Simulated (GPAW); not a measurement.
System: rocksalt SnSe, space group Fm-3m, 2 atoms in the cell; cubic a = 6.020 Å. Starting point: PBEsol, PAW data sets generated in the run's folder for this functional, no spin polarisation, no spin-orbit coupling, 3×3×3 k mesh, 500 eV cutoff (GPAW). Many-body step: G0W0 with response ecut 150 eV, frequency ppa and response bands 227.

In PBEsol the smallest gap over these k points is 1.99 eV, with direct gaps of 6.49 eV at Γ and 1.99 eV at (0.33, 0.33, 0.33).

Q: What does G0W0 give?

A: Over the k points computed, the smallest gap goes from 1.99 eV in PBEsol to 2.42 eV in G0W0, a change of +0.43 eV (+22 %). The direct gaps change by +0.83 eV at Γ and +0.43 eV at (0.33, 0.33, 0.33), a spread of 0.40 eV, so a single scissor shift doesn't describe it. Down to 1.6 eV under the top, the filled levels drop by about 0.16 eV more for each eV of depth, so the valence band is stretched by about 16 %.

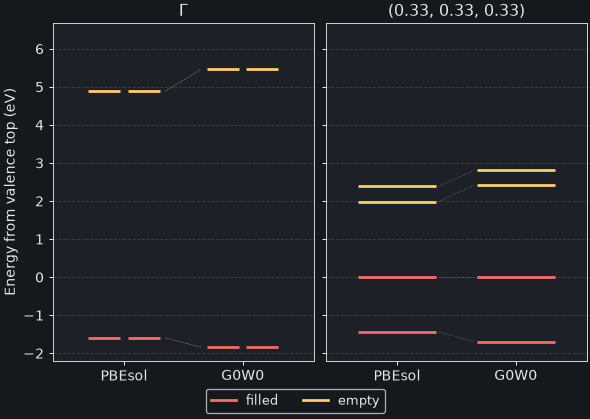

Levels at Γ and (0.33, 0.33, 0.33) in PBEsol and in G0W0, each set counted from its own valence top.

| k point | PBEsol direct gap (eV) | G0W0 direct gap (eV) |
| --- | --- | --- |
| Γ | 6.49 | 7.31 |
| (0.33, 0.33, 0.33) | 1.99 | 2.42 |

The k mesh is coarse (spacing up to 0.60 Å⁻¹), so the values aren't converged. The quasiparticle gap is taken among the few k points that were corrected. On this mesh the treatment of q = 0 moves the result by about a tenth of an eV. The long-wavelength limit can be off by a per cent or two. An odd mesh through Γ misses points on the zone boundary, where band edges often lie. Measurements of this composition are mostly on another form, of space group No. 62. Bands, cutoffs and mesh are finite, so these values aren't at the basis limit.

A run of the GPAW calculation behind this (2 atoms in its input) took 12 min (wall time) on one thread of Arm Neoverse V1. The host was shared with other jobs.
